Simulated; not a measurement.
# Geometry relaxation, with input and output: MoHS2 (part 1 of 3)

- system: MoHS2 (slab, 4 atoms in the cell)
- method: DFT PBE+D3(BJ), scalar-relativistic, plane waves, PAW, PAW set soft_1, spin-polarised

The structure derives from an entry of the Crystallography Open Database. The input holds or restrains some coordinates.

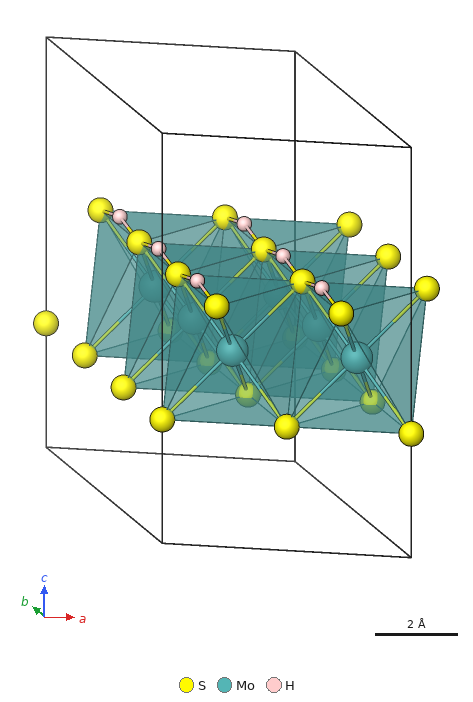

Figure 1. The structure as given in the input (polyhedral view of the 2 × 3 repeat of the cell, with the vacuum cut short, seen slightly off an axis; polyhedra are completed across the faces of the cell).

The input:
```yaml
crystal:
  lattice:
    - [3.134659253, 0.0, 0.0]
    - [-1.5673296265, 2.7146945453, 0.0]
    - [0.0, 0.0, 18.7187883246]
  atoms:
    - { symbol: S, position: [0.0, 0.0, 0.213689045] }
    - { symbol: Mo, position: [0.6666666667, 0.3333333333, 0.2996665203] }
    - { symbol: S, position: [0.3333333333, 0.6666666667, 0.3856439957] }
    - { symbol: H, position: [0.3333333333, 1.1666666667, 0.3986599137], spin: 1.0 }
basis:
  ecutwfc: 420
kpoints:
  mp_grid: { grid: [9, 9, 1] }
hamiltonian:
  xc: pbe
  pseudopotentials: { kind: paw, paw: { folder: soft_1 } }
  dispersion: d3bj
scf:
  occupations: { method: gaussian, width: 0.1 }
output:
  forces: true
  eigenvalues: true
  populations: true
magnetization:
  spin_polarized: true
relax:
  adjacent_minimum: "off"
  f_tol: 0.025
  max_steps: 30
  constraints: [{ sites: [0, 1] }, { sites: [3], fix: xy }]
efield:
  axis: 3
  dipole_correction: true
  ramp_width: 0.04
```

Machine: 1 thread of Arm Neoverse N1, 98 GiB of memory available, shared host.

Run as:
```bash
dft run input.yaml --threads 1 --pin off --max-ram 3072MiB --backend cpu --events-out ev --progress --plain --runs-dir out
```

Output:
```
Engine: dft, aarch64-unknown-linux-gnu
Pseudopotentials: kind: paw
Pseudopotential: S, paw, valence charge 6, recommended cutoff 420 eV (normal), [file]
Pseudopotential: Mo, paw, valence charge 14, recommended cutoff 420 eV (normal), [file]
Pseudopotential: H, paw, valence charge 1, recommended cutoff 420 eV (normal), [file]
Functional definition: PBE
  parameter kappa = 0.804
  parameter beta = 0.06672455060314922
  exchange = pbe_x(kappa = kappa, mu = beta*pi^2/3)
  correlation = pbe_c(beta = beta)
Crystal: 4 atoms, lattice volume = 159.290 Å³
Basis set: ecut = 420 eV, 3075 PW (Γ), exchange–correlation on 48×48×256 points (8 copies of the dense FFT grid, shifted against one another)
Bands: 18, of which v1, the nominal top of the filled ones, is band 14 counted from 1 (13 counted from 0)
Symmetry: 2 space group operations
k-points: 25 of 81 (time reversal used)
Non-local potential: S, projectors of the file, l = 0: 2, l = 1: 2, l = 2: 1
Non-local potential: Mo, projectors of the file, l = 0: 3, l = 1: 2, l = 2: 2, l = 3: 1
Non-local potential: H, projectors of the file, l = 0: 2, l = 1: 1
PAW form: soft (Blöchl's): semilocal exchange-correlation on the pseudo side does not see the compensation charge
PAW one-centre angular grid: S, 110 points (default); XC on 64 Gauss nodes
PAW one-centre angular grid: Mo, 590 points (default); XC on 64 Gauss nodes
PAW one-centre angular grid: H, 110 points (default); XC on 64 Gauss nodes
Initial density: superposition of atomic densities (neutral atoms: chi_scale 0, normalization atom)
Starting moments: Σ|m| = 1 μB on 1 of 4 sites
Initial wavefunctions: pseudopotential atomic-orbital guess
Functional: x = pbe(κ = 0.804, μ = 0.2195149727645171), c = pbe(β = 0.06672455060314922)
SCF iter   1: F=—  HF=-6778.056085 eV  |F-HF|=—  |Δ(HF+E_count)|=         —  Δρ=2.81e-2 (↑2.50e-2 ↓2.81e-2)  dr2=6.12e0  dr2_m=1.88e-1  M=0.289 μB ∫|m|=0.348 μB  β_m=0.30  ethr=3.10e-3  p=-0.000 e·Å  D=-2.04e-6 V/Å  ΔV_dip=0.00 eV  dr2_dipole=1.50e-1  V_vac-E_F(+/−)=5.45/5.45 eV  ⟨swp⟩=11.3  Hψ=7373  notcnv=0
efield: sawtooth ramp at fractional position 0.7862 (placed from the atoms, in the widest stretch of the axis that holds none; the zero of the levels goes with the place), width 0.0400; the density the first Hamiltonian is built on has a dipole p = -0.000 e·Å; the dipole correction subtracts the counter field D = -2.04e-6 V/Å, which shifts the + side's vacuum level by +0.00 eV against the − side's; the planar-averaged density in the ramp window peaks in size at 2.2e-6 e/Å³
preconditioner: auto → LDOS  [metal: Δε(μ)=0.040 eV  Ē_g=9.435 eV  σ=0.100 eV  W_gap=0.22  n_scr=12 (ndim 8)  ℏωp=12.8 eV  f_vac=0.624  D(μ)=1.47/eV (n_scr^D=6)]
spin=Collinear: LDOS preconditioning applied to the charge; magnetization (m = ρ↑ − ρ↓) channel mixes plain (no charge-response kernel on spin).
SCF iter   2: F=—  HF=-6777.411211 eV  |F-HF|=—  |Δ(HF+E_count)|=   6.45e-1  Δρ=1.93e-2 (↑1.58e-2 ↓1.93e-2)  dr2=2.33e0  dr2_m=1.25e-1  M=0.266 μB ∫|m|=0.310 μB  β_m=0.30  ethr=3.10e-3  p=0.020 e·Å  D=2.30e-2 V/Å  ΔV_dip=-0.43 eV  dr2_dipole=3.23e-2  V_vac-E_F(+/−)=4.96/5.39 eV  ⟨swp⟩=2.9  Hψ=2021  notcnv=0  defer=20  κ⁻¹=1.0e0(r=1)
SCF iter   3: F=—  HF=-6777.128069 eV  |F-HF|=—  |Δ(HF+E_count)|=   2.83e-1  Δρ=1.03e-2 (↑8.17e-3 ↓1.03e-2)  dr2=1.32e-1  dr2_m=8.91e-2  M=0.144 μB ∫|m|=0.221 μB  β_m=0.30  ethr=3.10e-3  p=0.049 e·Å  D=5.60e-2 V/Å  ΔV_dip=-1.05 eV  dr2_dipole=1.07e-2  V_vac-E_F(+/−)=4.30/5.35 eV  ⟨swp⟩=3.8  Hψ=2298  notcnv=0  defer=20  κ⁻¹=9.9e-3(r=2)
SCF iter   4: F=—  HF=-6777.206240 eV  |F-HF|=—  |Δ(HF+E_count)|=   7.82e-2  Δρ=7.44e-3 (↑6.15e-3 ↓7.44e-3)  dr2=5.88e-2  dr2_m=5.72e-2  M=0.105 μB ∫|m|=0.175 μB  β_m=0.30  ethr=4.89e-4  p=0.044 e·Å  D=5.04e-2 V/Å  ΔV_dip=-0.94 eV  dr2_dipole=1.15e-4  V_vac-E_F(+/−)=4.35/5.30 eV  ⟨swp⟩=3.0  Hψ=2002  notcnv=0  defer=11  κ⁻¹=3.4e-3(r=3)
SCF iter   5: F=—  HF=-6777.245093 eV  |F-HF|=—  |Δ(HF+E_count)|=   3.89e-2  Δρ=5.19e-3 (↑4.91e-3 ↓5.19e-3)  dr2=1.21e-3  dr2_m=3.67e-2  M=0.075 μB ∫|m|=0.143 μB  β_m=0.30  ethr=2.18e-4  p=0.049 e·Å  D=5.53e-2 V/Å  ΔV_dip=-1.03 eV  dr2_dipole=2.13e-5  V_vac-E_F(+/−)=4.22/5.26 eV  ⟨swp⟩=2.2  Hψ=1479  notcnv=0  defer=11  κ⁻¹=1.0e-4(r=4)
SCF iter   6: F=—  HF=-6777.272244 eV  |F-HF|=—  |Δ(HF+E_count)|=   2.72e-2  Δρ=4.00e-3 (↑3.88e-3 ↓4.00e-3)  dr2=1.84e-4  dr2_m=2.26e-2  M=0.065 μB ∫|m|=0.121 μB  β_m=0.30  ethr=4.49e-6  p=0.049 e·Å  D=5.53e-2 V/Å  ΔV_dip=-1.03 eV  dr2_dipole=1.06e-6  V_vac-E_F(+/−)=4.21/5.24 eV  ⟨swp⟩=3.5  Hψ=2022  notcnv=0  defer=11  κ⁻¹=3.1e-5(r=5)
SCF iter   7: F=—  HF=-6777.288105 eV  |F-HF|=—  |Δ(HF+E_count)|=   1.59e-2  Δρ=3.14e-3 (↑3.04e-3 ↓3.14e-3)  dr2=1.92e-4  dr2_m=1.39e-2  M=0.058 μB ∫|m|=0.104 μB  β_m=0.30  ethr=6.80e-7  p=0.048 e·Å  D=5.49e-2 V/Å  ΔV_dip=-1.03 eV  dr2_dipole=9.95e-6  V_vac-E_F(+/−)=4.20/5.23 eV  ⟨swp⟩=3.3  Hψ=1970  notcnv=0  defer=11  κ⁻¹=3.5e-6(r=6)
SCF iter   8: F=—  HF=-6777.297674 eV  |F-HF|=—  |Δ(HF+E_count)|=   9.57e-3  Δρ=2.46e-3 (↑2.40e-3 ↓2.46e-3)  dr2=4.62e-5  dr2_m=8.64e-3  M=0.052 μB ∫|m|=0.090 μB  β_m=0.44  ethr=6.80e-7  p=0.048 e·Å  D=5.50e-2 V/Å  ΔV_dip=-1.03 eV  dr2_dipole=3.17e-6  V_vac-E_F(+/−)=4.20/5.23 eV  ⟨swp⟩=2.9  Hψ=1524  notcnv=0  defer=11
Mixer restart at iter 8: flushing history
spin-set hold released at iteration 8 (site moments contracting): the magnetisation degrees of freedom join the quasi-Newton model from the next iteration; the mixer history was flushed
SCF iter   9: F=—  HF=-6777.305793 eV  |F-HF|=—  |Δ(HF+E_count)|=   8.12e-3  Δρ=1.70e-3 (↑1.67e-3 ↓1.70e-3)  dr2=2.41e-5  dr2_m=4.15e-3  M=0.044 μB ∫|m|=0.073 μB  β_m=0.64  ethr=5.79e-8  p=0.049 e·Å  D=5.51e-2 V/Å  ΔV_dip=-1.03 eV  dr2_dipole=2.43e-6  V_vac-E_F(+/−)=4.19/5.22 eV  ⟨swp⟩=15.5  Hψ=6723  notcnv=0
density mixer auto → msr1: a metal under ldos (density of states about μ 1.09 of a free-electron gas's, 12 screened modes)
SCF iter  10: F=—  HF=-6777.313937 eV  |F-HF|=—  |Δ(HF+E_count)|=   8.14e-3  Δρ=2.62e-4 (↑2.62e-4 ↓2.61e-4)  dr2=1.66e-5  dr2_m=9.82e-5  M=0.012 μB ∫|m|=0.021 μB  β_m=0.82  ethr=5.79e-8  p=0.049 e·Å  D=5.53e-2 V/Å  ΔV_dip=-1.04 eV  dr2_dipole=2.84e-9  V_vac-E_F(+/−)=4.17/5.21 eV  ⟨swp⟩=14.7  Hψ=6788  notcnv=0
SCF iter  11: F=—  HF=-6777.314197 eV  |F-HF|=—  |Δ(HF+E_count)|=   2.59e-4  Δρ=1.11e-4 (↑1.01e-4 ↓1.11e-4)  dr2=1.86e-5  dr2_m=1.53e-5  M=0.004 μB ∫|m|=0.008 μB  β_m=0.91  ethr=5.79e-8  p=0.049 e·Å  D=5.55e-2 V/Å  ΔV_dip=-1.04 eV  dr2_dipole=1.59e-6  V_vac-E_F(+/−)=4.17/5.21 eV  ⟨swp⟩=10.4  Hψ=5229  notcnv=0
SCF iter  12: F=—  HF=-6777.314233 eV  |F-HF|=—  |Δ(HF+E_count)|=   3.64e-5  Δρ=4.01e-5 (↑4.01e-5 ↓3.20e-5)  dr2=2.41e-5  dr2_m=8.28e-7  M=0.000 μB ∫|m|=0.001 μB  β_m=0.84  ethr=6.14e-8  p=0.049 e·Å  D=5.52e-2 V/Å  ΔV_dip=-1.03 eV  dr2_dipole=3.10e-6  V_vac-E_F(+/−)=4.17/5.20 eV  ⟨swp⟩=3.4  Hψ=2103  notcnv=0
SCF iter  13: F=—  HF=-6777.314232 eV  |F-HF|=—  |Δ(HF+E_count)|=   1.20e-6  Δρ=1.14e-5 (↑9.15e-6 ↓1.14e-5)  dr2=2.33e-7  dr2_m=1.24e-7  M=0.000 μB ∫|m|=0.001 μB  β_m=0.84  ethr=5.79e-8  p=0.049 e·Å  D=5.54e-2 V/Å  ΔV_dip=-1.04 eV  dr2_dipole=3.80e-8  V_vac-E_F(+/−)=4.17/5.21 eV  ⟨swp⟩=5.5  Hψ=4300  notcnv=0
SCF iter  14: F=—  HF=-6777.314232 eV  |F-HF|=—  |Δ(HF+E_count)|=   2.18e-7  Δρ=4.43e-6 (↑4.43e-6 ↓3.48e-6)  dr2=2.25e-8  dr2_m=2.01e-8  M=0.000 μB ∫|m|=0.000 μB  β_m=0.86  ethr=8.62e-10  p=0.049 e·Å  D=5.53e-2 V/Å  ΔV_dip=-1.04 eV  dr2_dipole=3.18e-9  V_vac-E_F(+/−)=4.17/5.21 eV  ⟨swp⟩=4.8  Hψ=2882  notcnv=0
SCF iter  15: F=-6777.314232 eV  HF=-6777.314232 eV  |F-HF|=1.32e-9  |Δ(HF+E_count)|=   3.52e-8  Δρ=1.70e-6 (↑1.50e-6 ↓1.70e-6)  dr2=4.46e-9  dr2_m=3.12e-9  M=0.000 μB ∫|m|=0.000 μB  ethr=8.34e-11  p=0.049 e·Å  D=5.54e-2 V/Å  ΔV_dip=-1.04 eV  dr2_dipole=1.60e-10  V_vac-E_F(+/−)=4.17/5.21 eV  ⟨swp⟩=3.0  Hψ=2073  notcnv=0
WARN: the starting moments were not kept: the SCF closed with an absolute magnetisation of 1.1e-4 μB, where they sum to 1 μB in size (1 site). That is at most 0.1 of that sum. Measured as dr2_m measures the in/out step, that magnetisation stands 2.1e-9 eV from none, at or under the dr2_threshold of 1.6e-5 eV: it is no larger than a step whose dr2_m would equal this threshold. The system may hold no moment; this SCF shows only that its start led to no more than that. To try another start: raise the starting moments (crystal.atoms[].spin, magnetization.per_species, magnetization.initial_magnetization, or on a non-collinear deck that types none of these the spinor_matrix: blocks that start its atoms; where the total moment is fixed, keep their sum and leave initial_magnetization as it is; typed ones take the place of any that the run laid by itself, positive ones on a crystal's lanthanoids without a Hubbard term where scf.initial_density.shell_occupations: [] is typed) or, if the notice of its spin-set hold's release reads "site moments contracting" or "site moments show no strong build", lengthen the hold (scf.mixing.spin_hold: { on: { confirm: 4 } }). Each may lead to a state that holds a moment. A second SCF, from the converged charge density, with the starting moments and any scf.initial_density.shell_occupations laid on it anew, would have followed, and was not run: the deck does not ask for one (magnetization.retry_lost_moments is false, the default). To let it run, set magnetization.retry_lost_moments: true and run the deck again, where that key's refused combinations let it; where memory then withholds it, that run's warning says so.
SCF 1 converged in 15 iterations: F = -6777.314232 eV  dr2 = 4.46e-9
  greatest PAW one-centre occupation: 0.999 electrons in one spin orbital (limit 2), on the Mo atom at site 1 (counted from 0), in its partial waves of l = 0
relax step   1: F+E_penalty+E_count = -6777.31423210 eV  Δ(F+E_penalty+E_count) = +0.000e0 eV  max|allowed force component| = 1.993e0 eV/Å  Δτ_max = 0.0000 Å  (15 SCF iters, dr2 threshold 1.56e-5 eV, accepted)
Initial density: handed on by an earlier stage of this run
Starting moments: Σ|m| = 1 μB on 1 of 4 sites; this step starts from the density that it was given
Initial wavefunctions: those handed on with the density
iter 1 solved again at ethr=3.15e-4 eV; its pass at ethr=3.10e-3 eV (dr2=8.51e-2 eV) is discarded
SCF iter   1: F=—  HF=-6777.454548 eV  |F-HF|=—  |Δ(HF+E_count)|=         —  Δρ=8.64e-3 (↑4.92e-3 ↓8.64e-3)  dr2=8.33e-2  dr2_m=5.45e-2  M=0.020 μB ∫|m|=0.093 μB  β_m=0.30  ethr=3.15e-4  p=0.049 e·Å  D=5.54e-2 V/Å  ΔV_dip=-1.04 eV  dr2_dipole=8.96e-4  V_vac-E_F(+/−)=4.21/5.25 eV  ⟨swp⟩=1.3  Hψ=5614  notcnv=0  defer=3
efield: sawtooth ramp at fractional position 0.7862 (handed on by an earlier solve), width 0.0400; the density the first Hamiltonian is built on has a dipole p = 0.049 e·Å; the dipole correction subtracts the counter field D = 5.54e-2 V/Å, which shifts the + side's vacuum level by -1.04 eV against the − side's; the planar-averaged density in the ramp window peaks in size at 1.3e-6 e/Å³
preconditioner: auto → none  [insulator: Δε(μ)=0.103 eV  Ē_g=8.475 eV  σ=0.100 eV  W_gap=0.52  n_scr=12 (ndim 8)  ℏωp=12.8 eV  f_vac=0.623  D(μ)=0.67/eV (n_scr^D=4)  ε∞_Penn≈3.3]
SCF iter   2: F=—  HF=-6777.527013 eV  |F-HF|=—  |Δ(HF+E_count)|=   7.25e-2  Δρ=6.23e-3 (↑4.09e-3 ↓6.23e-3)  dr2=7.44e-2  dr2_m=3.13e-2  M=0.009 μB ∫|m|=0.071 μB  β_m=0.30  ethr=3.09e-4  p=0.037 e·Å  D=4.18e-2 V/Å  ΔV_dip=-0.78 eV  dr2_dipole=6.41e-3  V_vac-E_F(+/−)=4.47/5.26 eV  ⟨swp⟩=2.1  Hψ=1553  notcnv=0  defer=3  κ⁻¹=1.0e0(r=1)
density mixer auto → broyden: gapped, with few screened modes (density of states about μ 1.04 of a free-electron gas's, 12 screened modes)
SCF iter   3: F=—  HF=-6777.549245 eV  |F-HF|=—  |Δ(HF+E_count)|=   2.22e-2  Δρ=5.36e-3 (↑3.32e-3 ↓5.36e-3)  dr2=5.25e-2  dr2_m=2.27e-2  M=0.015 μB ∫|m|=0.065 μB  β_m=0.30  ethr=2.76e-4  p=0.055 e·Å  D=6.25e-2 V/Å  ΔV_dip=-1.17 eV  dr2_dipole=9.61e-3  V_vac-E_F(+/−)=4.19/5.36 eV  ⟨swp⟩=2.2  Hψ=1318  notcnv=0  defer=4  κ⁻¹=8.3e-2(r=2)
SCF iter   4: F=—  HF=-6777.585759 eV  |F-HF|=—  |Δ(HF+E_count)|=   3.65e-2  Δρ=3.74e-3 (↑2.55e-3 ↓3.74e-3)  dr2=5.96e-2  dr2_m=1.18e-2  M=0.008 μB ∫|m|=0.048 μB  β_m=0.51  ethr=1.94e-4  p=0.036 e·Å  D=4.10e-2 V/Å  ΔV_dip=-0.77 eV  dr2_dipole=1.55e-2  V_vac-E_F(+/−)=4.29/5.06 eV  ⟨swp⟩=2.0  Hψ=1674  notcnv=0  defer=5  κ⁻¹=3.2e-2(r=3)
SCF iter   5: F=—  HF=-6777.610196 eV  |F-HF|=—  |Δ(HF+E_count)|=   2.44e-2  Δρ=1.25e-3 (↑9.91e-4 ↓1.25e-3)  dr2=7.48e-4  dr2_m=1.67e-3  M=0.006 μB ∫|m|=0.024 μB  β_m=0.76  ethr=1.94e-4  p=0.051 e·Å  D=5.84e-2 V/Å  ΔV_dip=-1.09 eV  dr2_dipole=8.47e-7  V_vac-E_F(+/−)=4.18/5.28 eV  ⟨swp⟩=2.0  Hψ=1620  notcnv=0  defer=5  κ⁻¹=4.7e-3(r=4)
SCF iter   6: F=—  HF=-6777.614755 eV  |F-HF|=—  |Δ(HF+E_count)|=   4.56e-3  Δρ=2.37e-4 (↑2.37e-4 ↓1.67e-4)  dr2=7.96e-5  dr2_m=3.90e-5  M=0.003 μB ∫|m|=0.008 μB  β_m=0.52  ethr=2.77e-6  p=0.054 e·Å  D=6.09e-2 V/Å  ΔV_dip=-1.14 eV  dr2_dipole=2.09e-8  V_vac-E_F(+/−)=4.13/5.27 eV  ⟨swp⟩=3.2  Hψ=1894  notcnv=0  defer=5  κ⁻¹=1.8e-4(r=5)
iter 7 did not close the SCF: its close was put off for a magnetic moment that had not settled (scf_convergence_deferred on its scf_iter line)
SCF iter   7: F=-6777.614862 eV  HF=-6777.614851 eV  |F-HF|=1.04e-5  |Δ(HF+E_count)|=   9.67e-5  Δρ=6.94e-5 (↑5.43e-5 ↓6.94e-5)  dr2=7.50e-6  dr2_m=2.76e-6  M=0.001 μB ∫|m|=0.003 μB  β_m=0.68  ethr=2.95e-7  p=0.053 e·Å  D=6.04e-2 V/Å  ΔV_dip=-1.13 eV  dr2_dipole=6.42e-7  V_vac-E_F(+/−)=4.14/5.27 eV  ⟨swp⟩=11.7  Hψ=5144  notcnv=0  κ⁻¹=9.9e-6(r=6)
iter 8 did not close the SCF: its close was put off for a magnetic moment that had not settled (scf_convergence_deferred on its scf_iter line)
SCF iter   8: F=-6777.614866 eV  HF=-6777.614862 eV  |F-HF|=4.04e-6  |Δ(HF+E_count)|=   1.11e-5  Δρ=2.85e-5 (↑2.35e-5 ↓2.85e-5)  dr2=1.24e-6  dr2_m=5.31e-7  M=0.001 μB ∫|m|=0.001 μB  β_m=0.83  ethr=2.78e-8  p=0.053 e·Å  D=6.01e-2 V/Å  ΔV_dip=-1.13 eV  dr2_dipole=1.56e-7  V_vac-E_F(+/−)=4.14/5.27 eV  ⟨swp⟩=3.6  Hψ=3487  notcnv=0  κ⁻¹=2.3e-6(r=7)
iter 9 did not close the SCF: its close was put off for a magnetic moment that had not settled (scf_convergence_deferred on its scf_iter line)
SCF iter   9: F=-6777.614868 eV  HF=-6777.614867 eV  |F-HF|=9.07e-7  |Δ(HF+E_count)|=   4.24e-6  Δρ=1.02e-5 (↑7.76e-6 ↓1.02e-5)  dr2=1.93e-7  dr2_m=4.02e-8  M=0.000 μB ∫|m|=0.000 μB  β_m=0.35  ethr=4.61e-9  p=0.053 e·Å  D=6.02e-2 V/Å  ΔV_dip=-1.13 eV  dr2_dipole=1.60e-8  V_vac-E_F(+/−)=4.14/5.27 eV  ⟨swp⟩=1.5  Hψ=2620  notcnv=0  κ⁻¹=2.6e-7(r=8)
SCF iter  10: F=-6777.614868 eV  HF=-6777.614868 eV  |F-HF|=1.73e-7  |Δ(HF+E_count)|=   8.63e-7  Δρ=3.01e-6 (↑3.01e-6 ↓2.84e-6)  dr2=2.87e-8  dr2_m=7.02e-9  M=0.000 μB ∫|m|=0.000 μB  ethr=7.13e-10  p=0.053 e·Å  D=6.02e-2 V/Å  ΔV_dip=-1.13 eV  dr2_dipole=3.98e-9  V_vac-E_F(+/−)=4.14/5.27 eV  ⟨swp⟩=1.2  Hψ=2577  notcnv=0
the starting moments were not kept: the SCF closed with an absolute magnetisation of 6.9e-5 μB, where they sum to 1 μB in size (1 site). That is at most 0.1 of that sum. Measured as dr2_m measures the in/out step, that magnetisation stands 9.6e-10 eV from none, at or under the dr2_threshold of 1.0e-4 eV: it is no larger than a step whose dr2_m would equal this threshold.
SCF 2 converged in 10 iterations: F = -6777.614868 eV  dr2 = 2.87e-8
[... from here on the iterations of each SCF are left out, up to the last one ...]
```

Cost: the PBE+D3(BJ) relaxation behind this (4 atoms in its input) took 4 min on one thread of Arm Neoverse N1. The machine was shared, so the time is rough. The program was a development build.
